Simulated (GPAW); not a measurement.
# CdTe: what the settings do to the optical spectrum, part 2 of 2

Aim: to see which settings the spectrum of CdTe depends on, and what each costs. The cell comes from an older database entry, whose edges can differ from later determinations, mostly by under a per cent.

GPAW 26.7.0; DFT, LDA, plane-wave PAW (GPAW data sets), scalar-relativistic, RPA, optical limit.

So far. Step 7 (Scissors of 1.2 eV): ε∞ goes from 11.2 to 7.57, at about the same cost with the bands' step included (this step alone took 13 s, against 13 s).

The database entry behind the starting cell differs from later determinations by our own check (an axis about 1.1 % short against later determinations), so it need not match the best structure at ambient conditions.

## Step 8: Scissors of 1.6 eV (continued)

The Im ε has structure finer than the step of the table below, so its rows give means over 0.5 eV, whole bins alone (the curve runs from 0 to 14.0 eV). Peaks (eV: height): base run 0.62: 6.02, 1.59: 4.49, 2.47: 7.00, 3.30: 8.04, 4.29: 12.7, 5.08: 9.10; scissors of 1.6 eV 2.21: 6.20, 3.18: 4.61, 4.07: 7.05, 4.89: 8.12, 5.87: 12.8, 6.66: 9.22.

The runs together. The Im ε by photon energy; means over each step:

| photon energy (eV) | base run | scissors of 1.6 eV |
| --- | --- | --- |
| 0.5 | 3.51 | 0.0580 |
| 1.0 | 1.53 | 0.147 |
| 1.5 | 3.00 | 0.396 |
| 2.0 | 3.74 | 2.92 |
| 2.5 | 6.34 | 2.34 |
| 3.0 | 6.99 | 2.67 |
| 3.5 | 6.62 | 3.19 |
| 4.0 | 8.07 | 6.57 |
| 4.5 | 10.3 | 6.66 |
| 5.0 | 8.48 | 7.04 |
| 5.5 | 6.81 | 6.99 |
| 6.0 | 5.51 | 11.2 |
| 6.5 | 4.90 | 8.30 |
| 7.0 | 3.65 | 7.63 |
| 7.5 | 3.10 | 5.57 |
| 8.0 | 2.24 | 5.16 |
| 8.5 | 1.68 | 4.04 |
| 9.0 | 1.47 | 3.32 |
| 9.5 | 1.28 | 2.43 |
| 10.0 | 1.14 | 1.83 |
| 10.5 | 0.900 | 1.52 |
| 11.0 | 0.923 | 1.37 |
| 11.5 | 0.959 | 1.23 |
| 12.0 | 0.668 | 0.949 |
| 12.5 | 0.648 | 0.935 |
| 13.0 | 0.743 | 1.01 |
| 13.5 | 0.651 | 0.747 |

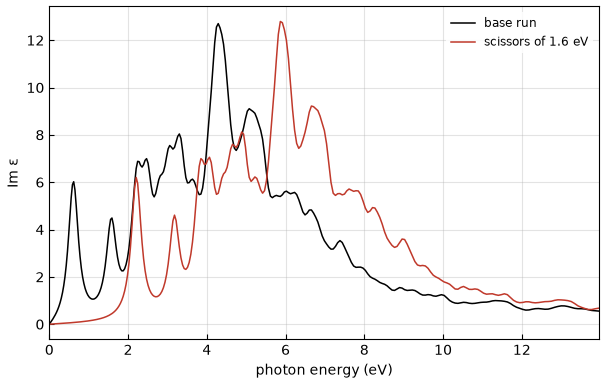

Im ε against photon energy.

ε∞ goes from 11.2 to 7.00, at about the same cost with the bands' step included (this step alone took 13 s, against 13 s).

## Step 9: Scissors of 2 eV

Contents of df.py:

```python
from gpaw.response.df import DielectricFunction

df = DielectricFunction('full.gpw', frequencies={'type': 'nonlinear', 'domega0': 0.03, 'omega2': 8},
                        ecut=50,
                        eta=0.15,
                        nbands=58,
                        eshift=2.0,
                        txt='df.txt')
for direction in ['x']:
    df.get_dielectric_function(xc='RPA', direction=direction, filename=f'df_{direction}.csv')
```

Command:

```
$ OMP_NUM_THREADS=1 python df.py
```

Numbers of over 12 decimals in the logs are rounded to 6 here.

What it wrote:

```text
Using integrator: PointIntegrator
NonLinearFrequencyDescriptor(from 0.000 to 54.352 eV, 476 points)
Nonperiodic BCs:  [False False False]
Using integrator: PointIntegrator
NonLinearFrequencyDescriptor(from 0.000 to 54.352 eV, 476 points)
Nonperiodic BCs:  [False False False]

Calculating chi0 body with:
    Ground state adapter containing:
    Number of spins: 1
    Number of kpoints: 729
    Number of irreducible kpoints: 35
    Number of completely occupied states: 9
    Number of partially occupied states: 9

    Linear response parametrization:
    q_c: [0.0, 0.0, 0.0]
[...]
Calculating chi0 optical extensions with:
    Ground state adapter containing:
    Number of spins: 1
    Number of kpoints: 729
    Number of irreducible kpoints: 35
    Number of completely occupied states: 9
    Number of partially occupied states: 9

    Linear response parametrization:
    Number of frequency points: 476
    Planewave cutoff: 50.0
    Number of bands: 58
    Number of planewaves: 59
    Broadening (eta): 0.15
Integrating chi0 head and wings.

Symmetries of q_c:
    Direct symmetries (Uq -> q): 24
    Indirect symmetries (TUq -> q): 24
In total 48 allowed symmetries.

35 groups of equivalent kpoints. 95.198903% reduction.

Integral kind: spectral function wings
```

It took 13 s on 1 thread of Arm Neoverse V1, shared host; peak memory 0.3 GiB.

Numbers from this step:

| Property | Result |
| --- | --- |
| electronic dielectric constant ε∞, mean over x, y and z (by symmetry where fewer were run) | 6.538 |
| main peak of Im epsilon, first axis | 6.293 eV |

The Im ε has structure finer than the step of the table below, so its rows give means over 1 eV, whole bins alone (the curve runs from 0 to 14.0 eV). Peaks (eV: height): base run 0.6: 6.02, 1.6: 4.49, 2.5: 7.00, 3.3: 8.04, 4.3: 12.7, 5.1: 9.10; scissors of 2 eV 2.6: 6.13, 3.6: 4.54, 4.5: 7.05, 5.3: 8.09, 6.3: 12.8, 7.1: 9.22.

The runs together. The Im ε by photon energy; means over each step:

| photon energy (eV) | base run | scissors of 2 eV |
| --- | --- | --- |
| 1 | 2.57 | 0.0966 |
| 2 | 4.53 | 0.876 |
| 3 | 6.77 | 2.70 |
| 4 | 8.54 | 4.61 |
| 5 | 8.35 | 6.86 |
| 6 | 5.44 | 8.64 |
| 7 | 3.86 | 8.47 |
| 8 | 2.27 | 5.54 |
| 9 | 1.46 | 3.96 |
| 10 | 1.10 | 2.35 |
| 11 | 0.935 | 1.51 |
| 12 | 0.729 | 1.15 |
| 13 | 0.700 | 0.970 |

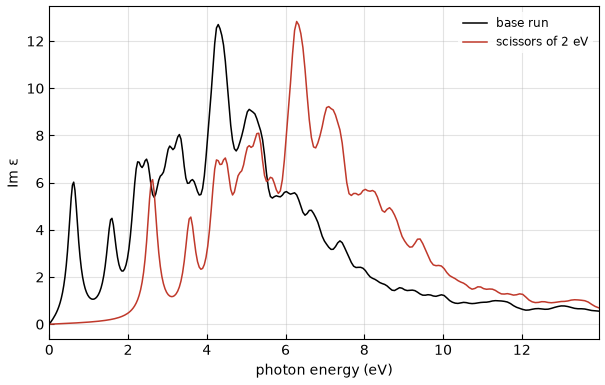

Im ε, plotted against photon energy.

ε∞ goes from 11.2 to 6.54, at about the same cost with the bands' step included (this step alone took 13 s, against 13 s).

## Step 10: The ladder

Times include the step that made the bands; memory is that of the last step alone.

Times are for 1 thread of Arm Neoverse V1, shared host. The runs compared:

| no. | run | electronic dielectric constant ε∞, mean over x, y and z (by symmetry where fewer were run) | time | memory (GiB) |
| --- | --- | --- | --- | --- |
| 1 | dielectric function, RPA | 11.17 | 2 min | 0.3 |
| 2 | scissors of 0.4 eV | 9.385 | 2 min | 0.3 |
| 3 | scissors of 0.8 eV | 8.319 | 2 min | 0.3 |
| 4 | scissors of 1.2 eV | 7.569 | 2 min | 0.3 |
| 5 | scissors of 1.6 eV | 6.999 | 2 min | 0.3 |
| 6 | scissors of 2 eV | 6.538 | 2 min | 0.3 |

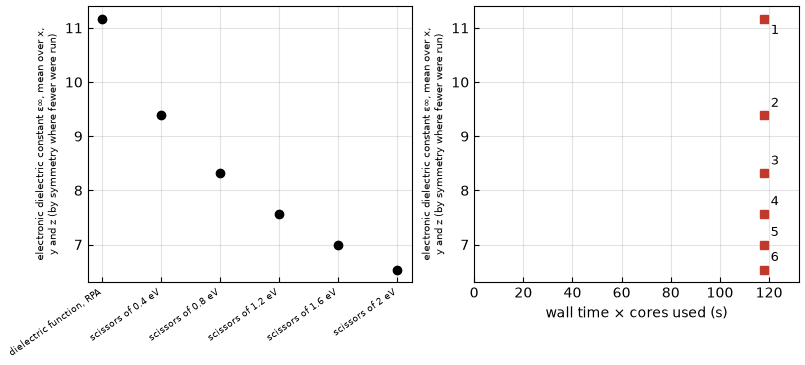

The series as plots; the last panel sets the first result against cost, with the runs numbered as in the table.

## Step 11: What came out

```json
{"electronic dielectric constant ε∞, mean over x, y and z (by symmetry where fewer were run) (RPA)": "11.2"}
```

What this shows: ε∞ moves most in “scissors of 2 eV” (-41 %), “scissors of 1.6 eV” (-37 %) and “scissors of 1.2 eV” (-32 %). On the mesh the gap is 0.61 eV and the least direct gap 0.61 eV. Across the runs of step 10 the electronic dielectric constant ε∞, mean over x, y and z (by symmetry where fewer were run) runs from 6.54 (scissors of 2 eV) to 11.2 (dielectric function, RPA). Excitons and phonon-assisted transitions are missing; LDA gaps are as a rule too small, which pulls the onset down and ε∞ up. Spin-orbit coupling is left out although heavy atoms are present. In this version of GPAW the matrix elements of the optical limit are incomplete, which can lower ε − 1 by up to a tenth where first-row anions or d states rule, and shift it by more in d metals. In the base run the sum runs over mesh points 0.19 Å⁻¹ apart with no interpolation, so peaks are partly noise of the mesh; over so small a direct gap single mesh points weigh heavily, so ε∞, n and their changes from run to run can be far off.

[Machine, clock and banner lines and Python warnings are left out of the logs.]

[Logs are printed without paths, hosts, clocks, repeated set-up lines and the standing remarks that a program may print on its own settings, such as how far it seeks lower states.]

[Hosts, paths, dates, database ids (printed as entryN), source tags and the programs' standing remarks are cut or masked in the printed files.]
